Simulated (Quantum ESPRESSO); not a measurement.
# Atoms in Fe₂NiO₄

Fe₂NiO₄ (space group Fd3̄m, No. 227), a = 8.348 Å. The picture shows the structure after relaxing cell and atoms with LDA+U in Quantum ESPRESSO.

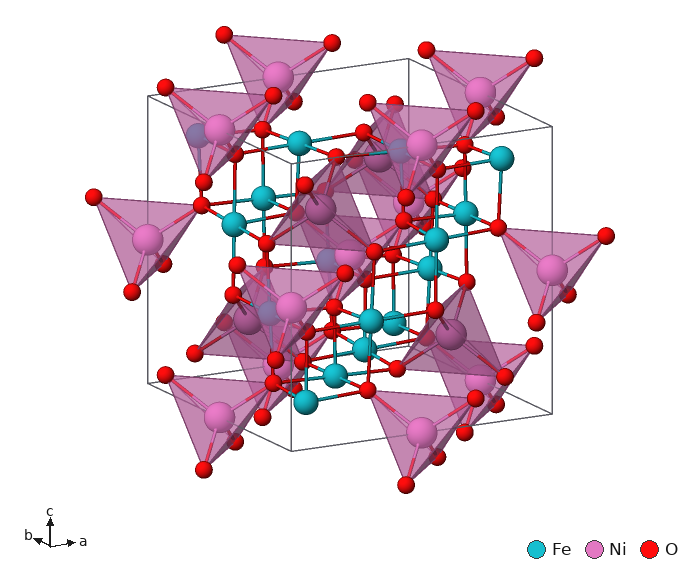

The Ni atoms sit inside the shaded polyhedra. The frame is the conventional cell. Atoms beyond the cell are drawn where they complete the neighbours of those inside.

Each Fe has six O neighbours, 2.02 Å away, at the corners of an octahedron. Each Ni has four O neighbours, 1.93 Å away, at the corners of a regular tetrahedron. The FeO₆ octahedra share edges with one another. No two NiO₄ tetrahedra have an atom in common. Each O is bound to three Fe and one Ni. Taken together, the bonds run through the whole crystal in three dimensions.

With 8 formula units in a cell of 581.8 Å³ the density is 5.35 g/cm³.

The run (Quantum ESPRESSO's pw.x, cell relaxation, LDA+U, spin-polarised, Fe2NiO4, 14 atoms, k-mesh 4×4×4, cutoff 612.3 eV) took 13 min on 4 MPI ranks of Arm Neoverse V1, shared host.

[This study's Quantum ESPRESSO runs used version 7.5.]
